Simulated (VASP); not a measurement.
# The band structure of CdTe under strain

CdTe, cubic, space group F4̄3m (No. 216), with a = 6.410 Å. A PBEsol calculation by VASP (8 × 8 × 8 k-points). Changes of the cell edges count from the unstrained cell. Each panel has its zero at its own valence-band top.

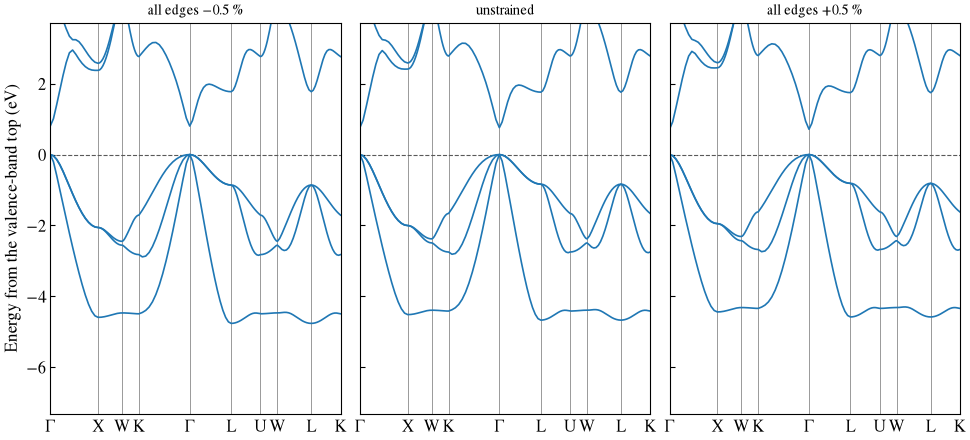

| cell | gap on the path (eV) | smallest vertical gap (eV) | valence top | conduction bottom |
| --- | --- | --- | --- | --- |
| all edges −0.5 % | 0.80 | 0.80 | Γ | Γ |
| unstrained | 0.76 | 0.76 | Γ | Γ |
| all edges +0.5 % | 0.71 | 0.71 | Γ | Γ |

The gap on this path is largest at all edges −0.5 %, 0.80 eV, and smallest at all edges +0.5 %, 0.71 eV. The run leaves out spin–orbit coupling, which for Te splits and shifts bands noticeably.

Measured cost of the runs behind these results (VASP, SCF and bands, PBEsol, CdTe, 2 atoms, k-mesh 8×8×8, cutoff 400 eV): 3 runs, 20 s each, on 4 MPI ranks of Intel Xeon Platinum 8488C (Sapphire Rapids), shared host.
